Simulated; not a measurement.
# CH7NOSi: single points with varied inputs, part 2 of 2

Gaussian basis; the settings change from run to run.

## Step 9: B3LYP5/6-31G*

Set apart from the defaults: atoms shaken by 0.08 Å.

Input file in.yaml:

```yaml
crystal:
  periodic: [false, false, false]
  atoms:
    - {symbol: N, position_ang: [-0.976111, 0.141255, -1.017675]}
    - {symbol: C, position_ang: [0.318935, 0.601346, -0.576304]}
    - {symbol: Si, position_ang: [0.628953, -0.078933, 1.097857]}
    - {symbol: O, position_ang: [0.259718, -1.740575, 1.068664]}
    - {symbol: H, position_ang: [-1.226161, 0.317788, -1.906545]}
    - {symbol: H, position_ang: [-1.752511, 0.562274, -0.541770]}
    - {symbol: H, position_ang: [0.526624, 1.563633, -0.743184]}
    - {symbol: H, position_ang: [1.134782, -0.010113, -1.155091]}
    - {symbol: H, position_ang: [-0.159878, 0.502714, 2.205780]}
    - {symbol: H, position_ang: [2.015815, 0.004676, 1.422958]}
    - {symbol: H, position_ang: [-0.261728, -2.025310, 0.284761]}
basis:
  gaussian: {orbitals: "6-31G*"}
hamiltonian: {xc: {name: B3LYP5}}
```

Started as:

```bash
$ dft run in.yaml --threads 2 --pin off --events-out ev --progress --plain --max-ram 4352MiB
```

What it wrote:

```text
Functional definition: B3LYP5
  name "B3LYP5"
  cite "Stephens, Devlin, Chabalowski & Frisch, J. Phys. Chem. 98, 11623 (1994) doi:10.1021/j100096a001"
  cite "Becke, Phys. Rev. A 38, 3098 (1988) doi:10.1103/PhysRevA.38.3098"
  cite "Lee, Yang & Parr, Phys. Rev. B 37, 785 (1988) doi:10.1103/PhysRevB.37.785"
  cite "Vosko, Wilk & Nusair, Can. J. Phys. 58, 1200 (1980) doi:10.1139/p80-159"
  parameter a0 = 0.2
  parameter ax = 0.72
  parameter ac = 0.81
  exchange = (1 - a0 - ax)*slater_x + ax*b88_x + a0*exact_x
  correlation = (1 - ac)*vwn5_c + ac*lyp_c
796 factors; integrals over basis functions are off by at most 1.2e-3 eV
mean field evaluation 1: about -12551.8664 eV, gradient 7.0e1 eV
mean field evaluation 2: about -12540.5791 eV, gradient 1.0e2 eV
mean field evaluation 4: about -12561.1815 eV, gradient 4.9e0 eV
mean field evaluation 8: about -12561.4602 eV, gradient 2.9e-1 eV
mean field evaluation 16: about -12561.4604 eV, gradient 1.2e-5 eV
mean field -12561.46038699 eV, -461.6251547580 hartree, gradient 1.2e-5 eV, S^2 0.000000; 0 other end points of the search recorded, 0 dependent functions left out
reference -12561.46060478 eV, -461.6251627620 hartree; 21, 21 occupied and 57, 57 virtual orbitals, 796 factors
Total energy: -12561.46060478 eV, -461.6251627620 hartree
```

Wall time 1.2 s (2 threads of Arm Neoverse V2, shared host).

## Step 10: HSE06/cc-pVTZ-DK

Set apart from the defaults: unrestricted orbitals, D3(BJ) with three-body dispersion, relativity set to scalar.

Input file in.yaml:

```yaml
crystal:
  periodic: [false, false, false]
  atoms:
    - {symbol: N, position_ang: [-1.027561, 0.085417, -1.007451]}
    - {symbol: C, position_ang: [0.295239, 0.573771, -0.600142]}
    - {symbol: Si, position_ang: [0.634668, -0.169124, 1.096008]}
    - {symbol: O, position_ang: [0.255932, -1.767556, 0.988200]}
    - {symbol: H, position_ang: [-1.207945, 0.273396, -1.985512]}
    - {symbol: H, position_ang: [-1.757438, 0.548626, -0.479848]}
    - {symbol: H, position_ang: [0.414301, 1.666084, -0.628440]}
    - {symbol: H, position_ang: [1.039699, 0.157018, -1.286333]}
    - {symbol: H, position_ang: [-0.218522, 0.522316, 2.107642]}
    - {symbol: H, position_ang: [2.056493, -0.039950, 1.503590]}
    - {symbol: H, position_ang: [-0.419367, -1.906897, 0.313086]}
basis:
  gaussian: {orbitals: cc-pVTZ-DK}
magnetization: {spin_polarized: true, initial_magnetization: 0}
hamiltonian: {xc: {name: HSE06}, dispersion: d3bjatm, pseudopotentials: {relativity: scalar}}
```

Launched as before.

What it wrote:

```text
Functional definition: HSE06
  name "HSE06"
  cite "Heyd, Scuseria & Ernzerhof, J. Chem. Phys. 118, 8207 (2003) doi:10.1063/1.1564060"
  cite "Krukau, Vydrov, Izmaylov & Scuseria, J. Chem. Phys. 125, 224106 (2006) doi:10.1063/1.2404663"
  cite "Heyd & Scuseria, J. Chem. Phys. 120, 7274 (2004) doi:10.1063/1.1668634"
  cite "Ernzerhof & Perdew, J. Chem. Phys. 109, 3313 (1998) doi:10.1063/1.476928"
  cite "Perdew, Burke & Ernzerhof, Phys. Rev. Lett. 77, 3865 (1996) doi:10.1103/PhysRevLett.77.3865"
  parent pbe
  parameter a = 0.25
  parameter omega = 0.11/bohr
  # The whole range is PBE's own exchange, as in plane waves. The composition of these papers is wPBEh.
  exchange = pbe_x - a*pbe_x_sr(omega) + a*exact_x_sr(omega)
  correlation = pbe_c
1224 factors; their error is unknown
115 factors; integrals over basis functions are off by at most 4.5e-7 eV
mean field evaluation 1: about -12569.2334 eV, gradient 5.2e1 eV
mean field evaluation 2: about -12555.8322 eV, gradient 7.6e1 eV
mean field evaluation 4: about -12578.9321 eV, gradient 4.1e0 eV
mean field evaluation 8: about -12578.9895 eV, gradient 6.2e-2 eV
mean field evaluation 16: about -12579.0107 eV, gradient 1.2e-5 eV
mean field -12579.01069442 eV, -462.2701166603 hartree, gradient 1.2e-5 eV, S^2 0.000000; 0 other end points of the search recorded, 0 dependent functions left out
reference -12579.01073393 eV, -462.2701181121 hartree; 21, 21 occupied and 201, 201 virtual orbitals, 1224 factors
Total energy: -12579.14409319 eV, -462.2750189745 hartree
Relativity: scalar
```

It took 6.5 s on 2 threads of Arm Neoverse V2, shared host; peak memory 0.67 GiB.

⟨S²⟩ 0.000.

## Step 11: The runs in one table

```
            level  charge  multiplicity               geometry  functions  energy (eV)   time
 r2SCANh/def2-SVP       0             3                relaxed         95   -12550.615   12 s
  LC-wPBE/pcseg-2       0             1                relaxed        222   -12581.826   23 s
     B3LYP5/6-31G       0             1                relaxed         54   -12559.437  1.3 s
      wB97/6-31G*       0             1                relaxed         78   -12564.805  2.9 s
B2PLYP/cc-pVTZ-DK      -1             2  relaxed, point charge        222   -12585.310   37 s
 wB97X/def2-mTZVP       0             1                 scaled        105   -12564.057  4.3 s
 BLYP/aug-pcseg-2       0             1                 shaken        349   -12565.829    8 s
    B3LYP5/6-31G*       0             1                 shaken         78   -12561.461  1.2 s
 HSE06/cc-pVTZ-DK       0             1                relaxed        222   -12579.144  6.5 s
```

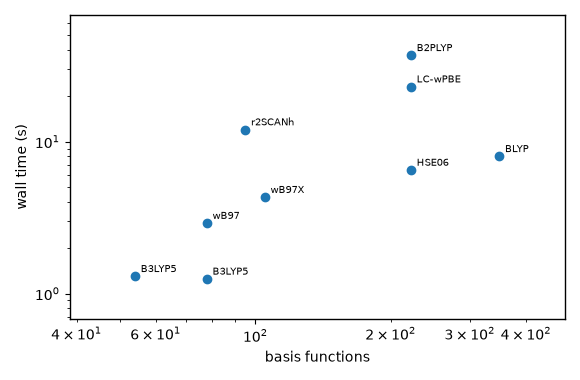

Wall time against the number of basis functions (shared host).

## Step 12: Summary of results

The summary covers parts 1 to 2.

| quantity | value |
| --- | --- |
| runs | 9 |
| quickest | B3LYP5/6-31G*, 1.2 s |
| slowest | B2PLYP/cc-pVTZ-DK, 37 s |
| spread of total energies, same state and geometry | 22.4 eV |
| dipole, same state and geometry | 3.09 to 3.98 D |

**Reading.** Run time spans a factor of 30, from B3LYP5/6-31G* to B2PLYP/cc-pVTZ-DK. The jobs differ in tasks and options as well as level. The totals spread over 22 eV; they can't be compared across methods or bases. Some of these runs are scalar-relativistic and others not, which shifts the totals of all-electron atoms past neon by eV; core potentials, where a basis has them, take the core out of the total altogether. At the PBE0-D4/def2-TZVP geometry and in the same state, runs without warnings or point charges leave forces up to 2.75 eV/Å (B3LYP5/6-31G), against 7.8 eV/Å where the atoms were moved.
